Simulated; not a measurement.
# fcc Cu(111) / fcc Pd(111): interface resistance against the common lattice

Both metals share one in-plane spacing. 2AR is known at 8 spacings; what is it at 2.678 Å?

How it was computed: unnamed code, plane waves with PAW datasets at their recommended cutoffs (420 eV for most), Fermi-Dirac smearing; ballistic transmission by layer matching. Each metal keeps its atomic volume and ideal sites. RA per spin is A (h/e²)(1/T − ½[1/N₁ + 1/N₂]), and 2AR is the mean of the two spins' values; PBE.

The runs, with one result withheld:

| spacing (Å) | T / mean channels of the leads (%) | 2AR (fΩ m²) |
| --- | --- | --- |
| 2.556 | 59.4 | 1.25 |
| 2.580 | 59.0 | 1.26 |
| 2.605 | 58.5 | 1.28 |
| 2.629 | 58.0 | 1.29 |
| 2.653 | 56.6 | 1.33 |
| 2.678 | - | ? |
| 2.702 | 53.7 | 1.45 |
| 2.726 | 50.8 | 1.51 |
| 2.751 | 48.0 | 1.56 |

**Estimate by hand.**

A parabola in u = spacing − 2.653 Å through the four nearest rows has the coefficients 1.33, 2.06 and 5.08 (constant, linear, square) and misses them by up to 0.076 %. At u = 0.0243 Å: 1.33 + (2.06)(0.0243) + (5.08)(0.0243)². Predicted: 1.39 fΩ m².

**The withheld run.**

1.38 fΩ m², so the prediction is 0.22 % too high. Over the series 2AR spans 1.25 to 1.56 fΩ m²; the value measured on sputtered multilayers at 4.2 K, 0.9 fΩ m² (J. Bass, CPP magnetoresistance of magnetic multilayers: a critical review, arXiv:1511.07387 (2015), Table 10), lies outside that span.

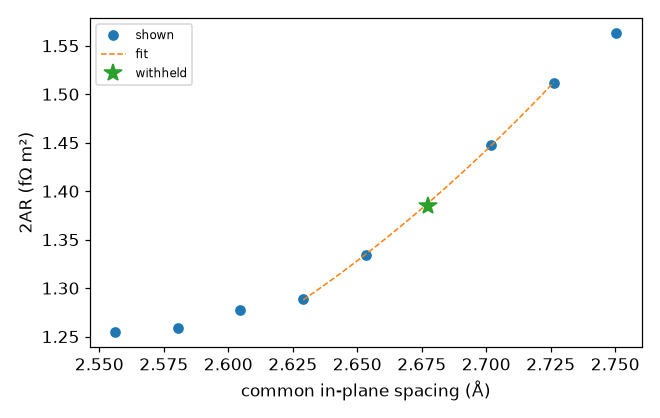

Interface resistance against the spacing.

**Limits.** Sharp, coherent interfaces; real films intermix and relax a misfit by dislocations once they are thick enough.

Measured cost of this study's runs, whether or not they are used above (SCF and transmission, PBE, CuPd, 18 atoms, cutoff 420 eV), all on 4 threads of Arm Neoverse V1, shared host:

| k-mesh | runs | wall time |
| --- | --- | --- |
| 17×17×1 | 2 | 62 to 64 s each |
| 16×16×1 | 7 | 60 to 66 s each |
